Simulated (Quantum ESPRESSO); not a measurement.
# Ag: Eliashberg function

Ag in the cubic space group Fm3̄m, a = 4.144 Å. Computed with PBE in Quantum ESPRESSO: phonons by linear response on 4 × 4 × 4 wavevectors and couplings interpolated to a 32 × 32 × 32 mesh.

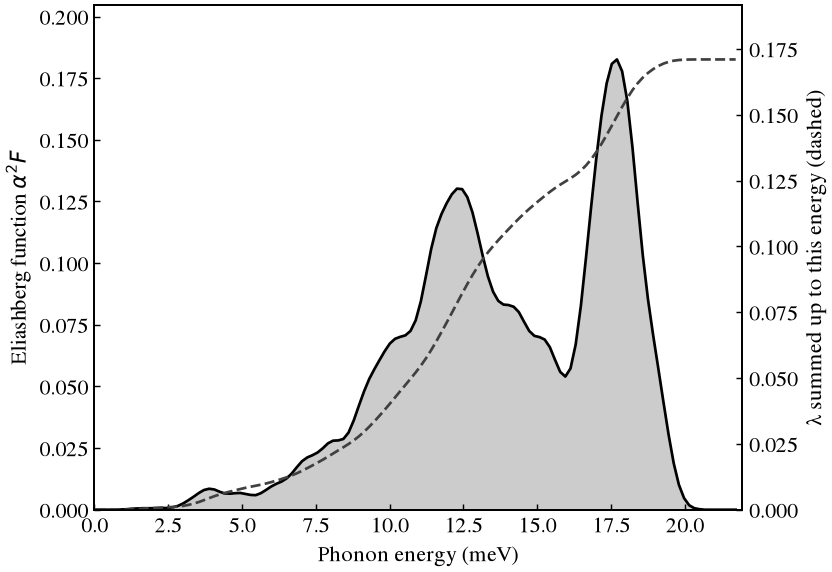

α²F counts the phonons at each energy, weighted by how strongly they scatter electrons at the Fermi level; λ is twice the integral of α²F(ω)/ω. The dashed line ends at λ = 0.17. Phonons under 12.6 meV supply half of it. The logarithmic mean of the phonon energies, weighted by the coupling, is 12.0 meV.

Wall times in the study that this comes from, which may hold more runs than are used here (PBE, Ag, 1 atom, cutoff 1115.7 eV), all on 8 MPI ranks of Arm Neoverse N1, shared host:

| program | run | k-mesh | q-mesh | fine q-mesh | dense mesh | wall time |
| --- | --- | --- | --- | --- | --- | --- |
| Quantum ESPRESSO's pw.x | SCF | 12×12×12 | – | – | – | 4.4 s |
| Quantum ESPRESSO's ph.x | phonons by linear response | 12×12×12 | 4×4×4 | – | – | 18 min |
| Quantum ESPRESSO's epw.x | Eliashberg function and coupling | 8×8×8 | 4×4×4 | 16×16×16 | 32×32×32 | 49 s |

Each time is that of one step. Some steps read the files of earlier runs, which need not all be listed here.

[This study's Quantum ESPRESSO runs used version 7.5.]
